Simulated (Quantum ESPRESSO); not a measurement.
# LiH (Fm-3m): potentials for phonons, part 2 of 3

Wanted: the same phonon run on LiH (Fm-3m) at several levels.

Quantum ESPRESSO 7.5; DFT LDA, scalar-relativistic, plane waves, PseudoDojo norm-conserving pseudopotentials.

So far. Step 2 (A probe with smearing): A gap of 2.7 eV opens on this mesh, so the crystal is taken as an insulator; the start stands at -4.1 GPa. Step 4 (Ground state): The cell stands at -0.041 GPa, close enough for phonons.

The database entry behind the starting cell differs from later determinations by our own check (the deuteride, about 0.2 % short), so it need not match the best structure at ambient conditions.

## 5. Linear response at Γ

At q = 0 one unit cell holds all displacements; symmetry groups them into irreducible representations that are solved one by one. The response to a field gives ε∞ and the Born charges, which polar modes need.

ph.in reads:

```
phonons
&inputph
   prefix = 'x'
   outdir = './tmp'
   fildyn = 'g.dyn'
   tr2_ph = 1.0d-18
   epsil = .true.
/
0.000000000000 0.000000000000 0.000000000000
```

Launch:

```console
> OMP_NUM_THREADS=1 mpirun -n 4 ph.x -nk 4 -in ph.in > ph.out
```

What it wrote:

```text
[banners, grids, parts of the stress and lines that vanish by symmetry left out]
[banner, memory and clock lines left out]
Program PHONON v.7.5

     ./tmp/x.save/

     IMPORTANT: XC functional enforced from input :
     Exchange-correlation= PW
                           (   1   4   0   0   0   0   0)
     Any further DFT definition will be discarded
     Please, verify this is what you really want

     G-vector sticks info

     Reading collected, re-writing distributed wavefunctions in ./tmp/

     Number and degeneracy of irreps per q-point
       N         xq(1)         xq(2)         xq(3)   N irreps
       1   0.000000000   0.000000000   0.000000000       2
        3   3

     Calculation of q =    0.0000000   0.0000000   0.0000000

     phonons

     bravais-lattice index     =            0
     lattice parameter (alat)  =       5.2242  a.u.
     unit-cell volume          =     100.8183 (a.u.)^3
     number of atoms/cell      =            2
     number of atomic types    =            2
     kinetic-energy cut-off    =      74.0000  Ry
     charge density cut-off    =     296.0000  Ry
     convergence threshold     =      1.0E-18
     beta                      =       0.7000
     number of iterations used =            4
     Exchange-correlation= PW
                           (   1   4   0   0   0   0   0)

     celldm(1)=    5.22418  celldm(2)=    0.00000  celldm(3)=    0.00000
     celldm(4)=    0.00000  celldm(5)=    0.00000  celldm(6)=    0.00000

     crystal axes: (cart. coord. in units of alat)
               a(1) = (  0.0000  0.7071  0.7071 )
               a(2) = (  0.7071  0.0000  0.7071 )
               a(3) = (  0.7071  0.7071  0.0000 )

     reciprocal axes: (cart. coord. in units 2 pi/alat)
               b(1) = ( -0.7071  0.7071  0.7071 )
               b(2) = (  0.7071 -0.7071  0.7071 )
               b(3) = (  0.7071  0.7071 -0.7071 )

     Atoms inside the unit cell:

     Cartesian axes

     site n.  atom      mass           positions (alat units)
        1  Li      6.9400   tau(    1) = (    0.00000    0.00000    0.00000  )
        2  H       1.0080   tau(    2) = (    0.70711    0.70711    0.70711  )

     Computing dynamical matrix for
                    q = (   0.0000000   0.0000000   0.0000000 )

     49 Sym.Ops. (with q -> -q+G )

     G cutoff =  204.6295  (   8657 G-vectors)     FFT grid: ( 30, 30, 30)
     number of k points=    29
                       cart. coord. in units 2pi/alat
        k(    1) = (   0.0000000   0.0000000   0.0000000), wk =   0.0039062
        k(    2) = (   0.0883883   0.0883883  -0.0883883), wk =   0.0312500
        k(    3) = (   0.1767767   0.1767767  -0.1767767), wk =   0.0312500
        [... further k-points left out ...]

     PseudoPot. # 1 for Li read from file:
     ./pseudo/Li.upf
     Pseudo is Norm-conserving, Zval =  3.0
     Using radial grid of 1944 points,  4 beta functions with:
                l(1) =   0
                l(2) =   0
                l(3) =   1
                l(4) =   1

     PseudoPot. # 2 for H  read from file:
     ./pseudo/H.upf
     Pseudo is Norm-conserving, Zval =  1.0
     Using radial grid of 1180 points,  3 beta functions with:
                l(1) =   0
                l(2) =   0
                l(3) =   1

     Mode symmetry, O_h (m-3m)  point group:

     Electric field:
     Dielectric constant
     Born effective charges as d Force / d E

     Atomic displacements:
     There are    2 irreducible representations

     Representation     1      3 modes -  To be done

     Representation     2      3 modes -  To be done

     Alpha used in Ewald sum =   2.8000

     Electric Fields Calculation

      iter #   1   av.it.:   4.5
      thresh= 1.000E-02 alpha_mix =  0.700 |ddv_scf|^2 =  2.653E-08

      iter #   2   av.it.:   7.3
      thresh= 1.629E-05 alpha_mix =  0.700 |ddv_scf|^2 =  1.263E-09

      iter #   3   av.it.:   7.4
      thresh= 3.553E-06 alpha_mix =  0.700 |ddv_scf|^2 =  9.357E-12

      iter #   4   av.it.:   7.4
      thresh= 3.059E-07 alpha_mix =  0.700 |ddv_scf|^2 =  1.887E-14

      iter #   5   av.it.:   7.9
      thresh= 1.374E-08 alpha_mix =  0.700 |ddv_scf|^2 =  2.558E-17

      iter #   6   av.it.:   7.8
      thresh= 5.058E-10 alpha_mix =  0.700 |ddv_scf|^2 =  3.871E-19

     End of electric fields calculation

          Dielectric constant in cartesian axis

          (       5.195883144      -0.000000000       0.000000000 )
          (      -0.000000000       5.195883144      -0.000000000 )
          (       0.000000000      -0.000000000       5.195883144 )

          Effective charges (d Force / dE) in cartesian axis without acoustic sum rule applied (asr)

           atom    1  Li    Mean Z*:        1.03568
      Ex  (        1.03568       -0.00000       -0.00000 )
      Ey  (       -0.00000        1.03568       -0.00000 )
      Ez  (       -0.00000       -0.00000        1.03568 )
           atom    2  H     Mean Z*:       -1.04531
      Ex  (       -1.04531        0.00000        0.00000 )
      Ey  (        0.00000       -1.04531        0.00000 )
      Ez  (        0.00000        0.00000       -1.04531 )

          Effective charges Sum: Mean:       -0.00963
             -0.00963        0.00000        0.00000
              0.00000       -0.00963        0.00000
              0.00000        0.00000       -0.00963

          Effective charges (d Force / dE) in cartesian axis with asr applied:
           atom    1  Li    Mean Z*:        1.04050
      E*x (        1.04050       -0.00000       -0.00000 )
      E*y (       -0.00000        1.04050       -0.00000 )
      E*z (       -0.00000       -0.00000        1.04050 )
           atom    2  H     Mean Z*:       -1.04050
      E*x (       -1.04050        0.00000        0.00000 )
      E*y (        0.00000       -1.04050        0.00000 )
      E*z (        0.00000        0.00000       -1.04050 )

     Representation #   1 modes #   1   2   3

     Self-consistent Calculation

      iter #   1   av.it.:   4.0
      thresh= 1.000E-02 alpha_mix =  0.700 |ddv_scf|^2 =  7.720E-09

      iter #   2   av.it.:   7.8
      thresh= 8.786E-06 alpha_mix =  0.700 |ddv_scf|^2 =  3.168E-10

      iter #   3   av.it.:   7.8
      thresh= 1.780E-06 alpha_mix =  0.700 |ddv_scf|^2 =  6.418E-13

      iter #   4   av.it.:   8.0
      thresh= 8.011E-08 alpha_mix =  0.700 |ddv_scf|^2 =  3.374E-15

      iter #   5   av.it.:   7.8
      thresh= 5.809E-09 alpha_mix =  0.700 |ddv_scf|^2 =  2.070E-17

      iter #   6   av.it.:   7.8
      thresh= 4.550E-10 alpha_mix =  0.700 |ddv_scf|^2 =  2.191E-19

     End of self-consistent calculation

     Convergence has been achieved

     Representation #   2 modes #   4   5   6

     Self-consistent Calculation

      iter #   1   av.it.:   5.4
      thresh= 1.000E-02 alpha_mix =  0.700 |ddv_scf|^2 =  3.176E-07

      iter #   2   av.it.:   8.1
      thresh= 5.636E-05 alpha_mix =  0.700 |ddv_scf|^2 =  1.215E-08

      iter #   3   av.it.:   8.3
      thresh= 1.102E-05 alpha_mix =  0.700 |ddv_scf|^2 =  1.707E-11

      iter #   4   av.it.:   7.9
      thresh= 4.132E-07 alpha_mix =  0.700 |ddv_scf|^2 =  8.238E-14

      iter #   5   av.it.:   8.0
      thresh= 2.870E-08 alpha_mix =  0.700 |ddv_scf|^2 =  9.334E-16

      iter #   6   av.it.:   8.1
      thresh= 3.055E-09 alpha_mix =  0.700 |ddv_scf|^2 =  2.404E-18

      iter #   7   av.it.:   7.5
      thresh= 1.551E-10 alpha_mix =  0.700 |ddv_scf|^2 =  3.472E-22

     End of self-consistent calculation

     Convergence has been achieved

     Number of q in the star =    1
     List of q in the star:
          1   0.000000000   0.000000000   0.000000000

          Dielectric constant in cartesian axis

          (       5.195883144      -0.000000000       0.000000000 )
          (      -0.000000000       5.195883144      -0.000000000 )
          (       0.000000000      -0.000000000       5.195883144 )

          Effective charges (d Force / dE) in cartesian axis without acoustic sum rule applied (asr)

           atom    1  Li    Mean Z*:        1.03568
      Ex  (        1.03568       -0.00000       -0.00000 )
      Ey  (       -0.00000        1.03568       -0.00000 )
      Ez  (       -0.00000       -0.00000        1.03568 )
           atom    2  H     Mean Z*:       -1.04531
      Ex  (       -1.04531        0.00000        0.00000 )
      Ey  (        0.00000       -1.04531        0.00000 )
      Ez  (        0.00000        0.00000       -1.04531 )

          Effective charges Sum: Mean:       -0.00963
             -0.00963        0.00000        0.00000
              0.00000       -0.00963        0.00000
              0.00000        0.00000       -0.00963

          Effective charges (d Force / dE) in cartesian axis with asr applied:
           atom    1  Li    Mean Z*:        1.04050
      E*x (        1.04050       -0.00000       -0.00000 )
      E*y (       -0.00000        1.04050       -0.00000 )
      E*z (       -0.00000       -0.00000        1.04050 )
           atom    2  H     Mean Z*:       -1.04050
      E*x (       -1.04050        0.00000        0.00000 )
      E*y (        0.00000       -1.04050        0.00000 )
      E*z (        0.00000        0.00000       -1.04050 )

     Diagonalizing the dynamical matrix

     q = (    0.000000000   0.000000000   0.000000000 )

 **************************************************************************
     freq (    1) =       0.026892 [THz] =       0.897022 [cm-1]
     freq (    2) =       0.026892 [THz] =       0.897022 [cm-1]
     freq (    3) =       0.026892 [THz] =       0.897022 [cm-1]
     freq (    4) =      19.367512 [THz] =     646.030671 [cm-1]
     freq (    5) =      19.367512 [THz] =     646.030671 [cm-1]
     freq (    6) =      19.367512 [THz] =     646.030671 [cm-1]
 **************************************************************************

     Mode symmetry, O_h (m-3m)  point group:

     freq (   1-   3) =          0.9  [cm-1]   --> T_1u G_15  G_4- I
     freq (   4-   6) =        646.0  [cm-1]   --> T_1u G_15  G_4- I
```

The job ended after 6.5 s (4 MPI ranks of Arm Neoverse V1, shared host; 26 s of CPU time).

Read from the output:

```yaml
miss_of_the_charge_sum_rule: 0.009630 e
largest_acoustic_frequency_at_the_zone_centre_before_the_sum_rule: 0.9 cm⁻¹
highest_optical_zone_centre_mode_no_lo_to_term: 646.0 cm⁻¹
lowest_optical_zone_centre_mode: 646.0 cm⁻¹
mean_high_frequency_dielectric_constant: 5.196
largest_born_charge_in_size_third_of_the_trace: 1.045 e
```

Born charge (rows field, columns displacement), before the sum rule (e), principal values of the symmetric part by kind of site:

| atom | atoms with these values | low | middle | high | mean |
| --- | --- | --- | --- | --- | --- |
| Li1 | 1 | 1.04 | 1.04 | 1.04 | 1.04 |
| H2 | 1 | -1.05 | -1.05 | -1.05 | -1.05 |

In full for Li1:

```
1.04 0.00 0.00
0.00 1.04 0.00
0.00 0.00 1.04
```

High-frequency dielectric tensor:

```
5.20 0.00 0.00
0.00 5.20 0.00
0.00 0.00 5.20
```

The acoustic modes at Γ come out as far as 0.9 cm⁻¹ from zero, where they should vanish, a small numerical error; the Born charges miss their sum rule by 0.0096 e, which is good.

## 6. Zone-centre analysis

A rigid shift of the crystal must cost nothing, but grids and finite bases break this; the acoustic sum rule is imposed before the matrix is diagonalised again. With Born charges the intensities follow, and the static dielectric tensor.

dynmat.in reads:

```
&input
   fildyn = 'g.dyn'
   asr = 'simple'
   fileig = 'dynmat.eig'
   lperm = .true.
/
```

Launch:

```console
> dynmat.x -in dynmat.in > dynmat.out
```

What it wrote:

```text
[banner, memory and clock lines left out]
Program DYNMAT v.7.5

     Reading Dynamical Matrix from file g.dyn
     ...Force constants read
     ...epsilon and Z* read
     A direction for q was not specified:TO-LO splitting will be absent

     Polarizability (A^3 units)
     multiply by 0.416905 for Clausius-Mossotti correction
         4.988344   -0.000000    0.000000
        -0.000000    4.988344   -0.000000
         0.000000   -0.000000    4.988344

     IR activities are in (D/A)^2/amu units

# mode   [cm-1]    [THz]      IR
    1     -0.00   -0.0000    0.0000
    2     -0.00   -0.0000    0.0000
    3      0.00    0.0000    0.0000
    4    646.04   19.3677   28.3784
    5    646.04   19.3677   28.3784
    6    646.04   19.3677   28.3784

Electronic dielectric permittivity tensor (relative, adimensional)
         5.195883   -0.000000    0.000000
        -0.000000    5.195883   -0.000000
         0.000000   -0.000000    5.195883

 ... with zone-center polar mode contributions
        14.902862    0.000000    0.000000
         0.000000   14.902862    0.000000
         0.000000    0.000000   14.902862
```

The job ended after 0.45 s (1 thread).

Read from the output:

| Item | Value |
| --- | --- |
| mean static dielectric constant | 14.90 |

Unit eigenvectors of the mass-weighted matrix after the sum rule; no LO-TO term. Modes at Γ, with each element's share of the kinetic energy:

| mode | frequency (cm⁻¹) | symmetry | Li % | H % |
| --- | --- | --- | --- | --- |
| 1 | 0.0 | acoustic | 87 | 13 |
| 2 | 0.0 | acoustic | 87 | 13 |
| 3 | 0.0 | acoustic | 87 | 13 |
| 4 | 646.0 | T1u | 13 | 87 |
| 5 | 646.0 | T1u | 13 | 87 |
| 6 | 646.0 | T1u | 13 | 87 |

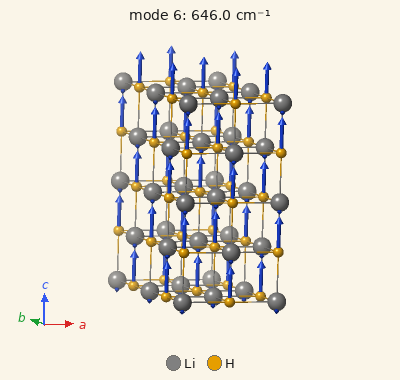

Displacement patterns of mode 6 at Γ; arrows are exaggerated. 1×2×2 conventional cells are drawn. Some periodic images of atoms are drawn too.

Degenerate modes summed, no LO-TO term. Lines of the infrared spectrum (strongest = 100):

| position (cm⁻¹) | lines merged | label | IR intensity, relative |
| --- | --- | --- | --- |
| 646 | 3 | T1u | 100 |

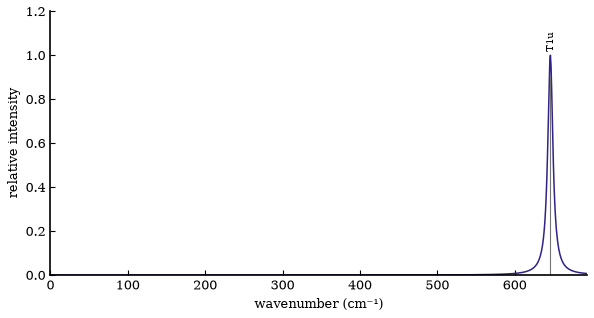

The infrared spectrum, broadened with Lorentzians of width 8 cm⁻¹; bars mark the lines.

Static dielectric tensor (ions relaxed, fixed cell):

```
14.90  0.00  0.00
 0.00 14.90  0.00
 0.00  0.00 14.90
```

The rule moves no optical mode by more than 0.1 cm⁻¹.

## 7. Modes along a direction of q (1 0 0)

A longitudinal polar mode sets up a macroscopic field that stiffens it; the term hangs on the direction from which q goes to zero.

dynmat.in reads:

```
&input
   fildyn = 'g.dyn'
   asr = 'simple'
   fileig = 'dynmat.eig'
   q(1) = 1.0
   q(2) = 0.0
   q(3) = 0.0
/
```

Launch:

```console
> dynmat.x -in dynmat.in > dynmat.out
```

What it wrote:

```text
[banner, memory and clock lines left out]
Program DYNMAT v.7.5

     Reading Dynamical Matrix from file g.dyn
     ...Force constants read
     ...epsilon and Z* read

     Polarizability (A^3 units)
     multiply by 0.416905 for Clausius-Mossotti correction
         4.988344   -0.000000    0.000000
        -0.000000    4.988344   -0.000000
         0.000000   -0.000000    4.988344

     IR activities are in (D/A)^2/amu units

# mode   [cm-1]    [THz]      IR
    1     -0.00   -0.0000    0.0000
    2     -0.00   -0.0000    0.0000
    3      0.00    0.0000    0.0000
    4    646.04   19.3677   28.3784
    5    646.04   19.3677   28.3784
    6   1094.11   32.8007   28.3784
```

Elapsed: 0.45 s, on 1 thread.

Numbers from this step:

```yaml
highest_mode_moved_by_the_lo_to_term: 1094 cm⁻¹
```

Zone-centre frequencies as printed; negative means imaginary. Modes:

| mode | frequency (cm⁻¹) |
| --- | --- |
| 1 | 0 |
| 2 | 0 |
| 3 | 0 |
| 4 | 646 |
| 5 | 646 |
| 6 | 1094 |

The field moves one mode, from 646 to 1094 cm⁻¹; the others stay.

## 8. Relaxing the cell and atoms, LDA, GBRV ultrasoft

Each level has its own equilibrium cell, and frequencies belong to that cell.

The potential files change with the level, under the same file names as before.

This step: DFT LDA, scalar-relativistic, plane waves, GBRV ultrasoft pseudopotentials (Quantum ESPRESSO 7.5).

relax.in reads:

```
&control
   calculation = 'vc-relax'
   prefix = 'x'
   outdir = './tmp'
   pseudo_dir = './pseudo'
   tprnfor = .true.
   tstress = .true.
   forc_conv_thr = 2.0d-05
   etot_conv_thr = 1.0d-07
   nstep = 40
/
&system
   ibrav = 0
   nat = 2
   ntyp = 2
   ecutwfc = 54
   ecutrho = 324.0
   occupations = 'fixed'
   nbnd = 4
/
&electrons
   conv_thr = 1.0d-11
   mixing_beta = 0.7
   electron_maxstep = 100
/
&ions
/
&cell
   press_conv_thr = 0.2
/
ATOMIC_SPECIES
 Li      6.9400  Li.upf
 H       1.0080  H.upf
CELL_PARAMETERS angstrom
     0.000000000    1.954808807    1.954808807
     1.954808807    0.000000000    1.954808807
     1.954808807    1.954808807    0.000000000
ATOMIC_POSITIONS crystal
 Li     0.000000000   0.000000000   0.000000000
 H      0.500000000   0.500000000   0.500000000
K_POINTS automatic
 8 8 8 0 0 0
```

Launch:

```console
> OMP_NUM_THREADS=1 mpirun -n 4 pw.x -nk 4 -in relax.in > relax.out
```

What it wrote:

```text
[banners, grids, parts of the stress and lines that vanish by symmetry left out]
[banner, memory and clock lines left out]
Program PWSCF v.7.5

[...]
kinetic-energy cutoff     =      54.0000  Ry
     charge density cutoff     =     324.0000  Ry
     scf convergence threshold =      1.0E-11
[...]
energy convergence thresh.=      1.0E-07
     force convergence thresh. =      2.0E-05
     press convergence thresh. =      2.0E-01
     Exchange-correlation=  SLA  PZ   NOGX NOGC
                           (   1   1   0   0   0   0   0)
[...]
48 Sym. Ops., with inversion, found
[...]
number of k points=    29
[...]
End of self-consistent calculation
[...]
highest occupied, lowest unoccupied level (ev):     1.0260    3.5640
!    total energy              =     -15.51354419 Ry
[...]
convergence has been achieved in   8 iterations
[...]
kinetic-energy cutoff     =      54.0000  Ry
     charge density cutoff     =     324.0000  Ry
     scf convergence threshold =      1.0E-13
[...]
press convergence thresh. =      2.0E-01
     Exchange-correlation=  SLA  PZ   NOGX NOGC
                           (   1   1   0   0   0   0   0)
[...]
48 Sym. Ops., with inversion, found
[...]
number of k points=    29
[...]
End of self-consistent calculation
[...]
highest occupied, lowest unoccupied level (ev):     1.0242    3.5625
!    total energy              =     -15.51354428 Ry
[...]
convergence has been achieved in  10 iterations
[...]
atom    1 type  1   force =     0.00000000    0.00000000    0.00000000
     atom    2 type  2   force =     0.00000000   -0.00000000   -0.00000000
     Total force =     0.000000     Total SCF correction =     0.000000
[...]
total   stress  (Ry/bohr**3)                   (kbar)     P=        0.18
[...]
XML data file, charge density, pseudopotentials, collected wavefunctions
```

Run time: 2.1 s. Hardware: 4 MPI ranks.

Little changed from the start: no atom moved by 0.005 Å and no cell edge by 0.1 %.

Read from the output:

```
volume per atom   : 7.472 Å³
pressure          : 0.018 GPa
gap on the k-mesh : 2.538 eV
```

## 9. Ground state, LDA, GBRV ultrasoft

scf.in reads:

```
&control
   calculation = 'scf'
   prefix = 'x'
   outdir = './tmp'
   pseudo_dir = './pseudo'
   tprnfor = .true.
   tstress = .true.
/
&system
   ibrav = 0
   nat = 2
   ntyp = 2
   ecutwfc = 45.0
   ecutrho = 270.0
   occupations = 'fixed'
   nbnd = 4
/
&electrons
   conv_thr = 1.0d-12
   mixing_beta = 0.7
   electron_maxstep = 100
/
ATOMIC_SPECIES
 Li      6.9400  Li.upf
 H       1.0080  H.upf
CELL_PARAMETERS angstrom
     0.000000000    1.955020112    1.955020112
     1.955020112    0.000000000    1.955020112
     1.955020112    1.955020112    0.000000000
ATOMIC_POSITIONS crystal
 Li     0.000000000   0.000000000   0.000000000
 H      0.500000000   0.500000000   0.500000000
K_POINTS automatic
 8 8 8 0 0 0
```

Launch:

```console
> OMP_NUM_THREADS=1 mpirun -n 4 pw.x -nk 4 -in scf.in > scf.out
```

What it wrote:

```text
[banners, grids, parts of the stress and lines that vanish by symmetry left out]
[banner, memory and clock lines left out]
Program PWSCF v.7.5

[...]
kinetic-energy cutoff     =      45.0000  Ry
     charge density cutoff     =     270.0000  Ry
     scf convergence threshold =      1.0E-12
[...]
Exchange-correlation=  SLA  PZ   NOGX NOGC
                           (   1   1   0   0   0   0   0)
[...]
48 Sym. Ops., with inversion, found
[...]
number of k points=    29
[...]
End of self-consistent calculation
[...]
highest occupied, lowest unoccupied level (ev):     1.0242    3.5625
!    total energy              =     -15.51353290 Ry
[...]
convergence has been achieved in  10 iterations
[...]
atom    1 type  1   force =    -0.00000000   -0.00000000    0.00000000
     atom    2 type  2   force =    -0.00000000    0.00000000    0.00000000
     Total force =     0.000000     Total SCF correction =     0.000000
[...]
total   stress  (Ry/bohr**3)                   (kbar)     P=        0.11
[...]
XML data file, charge density, pseudopotentials, collected wavefunctions
```

Run time: 1.1 s. Hardware: 4 MPI ranks.

Read from the output:

| Property | Result |
| --- | --- |
| pressure | 0.01100 GPa |

[end of part 2 of 3]

[Host names and launcher messages were left out of these logs when they were recorded.]

[Logs are printed without paths, hosts, clocks, repeated set-up lines and the standing remarks that a program may print on its own settings, such as how far it seeks lower states.]

[Hosts, paths, dates, database ids (printed as entryN), source tags and the programs' standing remarks are cut or masked in the printed files.]
